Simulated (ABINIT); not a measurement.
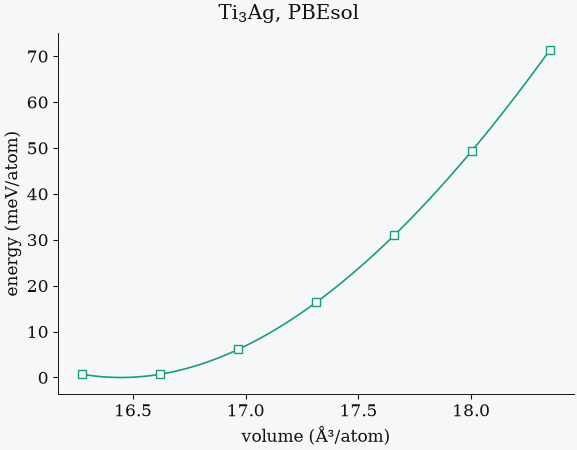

The plot gives the computed energy against volume for Ti₃Ag, space group P4/mmm (No. 123).

Cell as given: a = 4.187 Å, b = 4.187 Å, c = 3.950 Å, α = 90.00°, β = 90.00°, γ = 90.00°; 4 atoms.

Calculation (ABINIT 10.8.3): plane-wave DFT, no spin polarisation; energies at scaled volumes of the given cell, shape and fractions fixed, counted from the fit's minimum, third-order Birch-Murnaghan fit. Level: PBEsol.

k mesh 7×7×7; occupations Fermi–Dirac; smearing width 0.05 eV; potentials PseudoDojo NC SR PBEsol v0.4.1 standard; wave cutoff 1143 eV.

**Give the fitted equation-of-state parameters.**

A third-order Birch–Murnaghan fit gives V0 = 16.45 Å³/atom, B0 = 126 GPa and B′ = 4.2.

Limits of the calculation: pressures at fixed basis lie under the slope of the energies; shape and atomic fractions are frozen while scaling, which makes layered, chain and framework solids too stiff.

The computed values:

| volume (Å³/atom) | energy (meV/atom) |
| --- | --- |
| 16.27 | 0.73 |
| 16.62 | 0.70 |
| 16.97 | 6.09 |
| 17.31 | 16.34 |
| 17.66 | 30.94 |
| 18.00 | 49.44 |
| 18.35 | 71.43 |

Run time: the PBEsol equation of state behind this (4 atoms in its input) needed 15 min on 4 MPI ranks of Intel Xeon 6975P-C (Granite Rapids). Launch command: `mpirun --bind-to none -np 4 abinit run.abi > log 2>&1`. The host was shared with other jobs, which can slow a run.
